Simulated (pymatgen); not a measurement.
# K₃ClO: X-ray and neutron lines compared

K₃ClO (space group Amm2, No. 38), a = 5.243 Å, b = 10.108 Å and c = 10.082 Å (computed by DFT). Both patterns were computed from this one structure by kinematic theory, for Cu Kα radiation (1.5418 Å) and neutrons of 1 Å (nuclear scattering alone). The axis Q = 4π sin θ/λ doesn’t depend on the wavelength, so lines of the same planes stand at the same place.

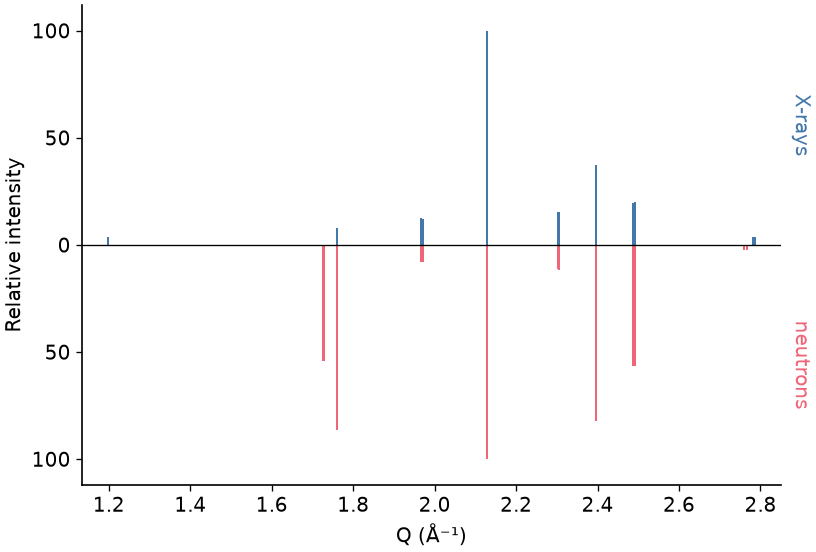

(122), at d = 2.950 Å, is the strongest line with both in the range shown. (022) goes from 8 % with X-rays to 86 % with neutrons. X-rays scatter from electrons, so K with 19 of them outweighs O with 8, and the atoms' scattering falls off towards high Q. Neutrons scatter from nuclei, without such a fall-off, and with scattering lengths that have nothing to do with the number of electrons: 3.7 fm for K, 9.6 fm for Cl and 5.8 fm for O. The X-ray pattern was computed with B factors of 1.0 to 1.5 Å², the neutron pattern with B factors of 1.3 to 1.8 Å². Both patterns are scaled to their strongest line in the range shown; lines under about 1 % are missing. Whether K₃ClO takes this structure at room conditions isn't tested here.

Wall times of the underlying runs (pymatgen, K3ClO), all on 1 thread of Arm Neoverse V2, shared host:

| run | wall time |
| --- | --- |
| X-ray powder pattern | 1.2 s |
| neutron powder pattern | 1.4 s |
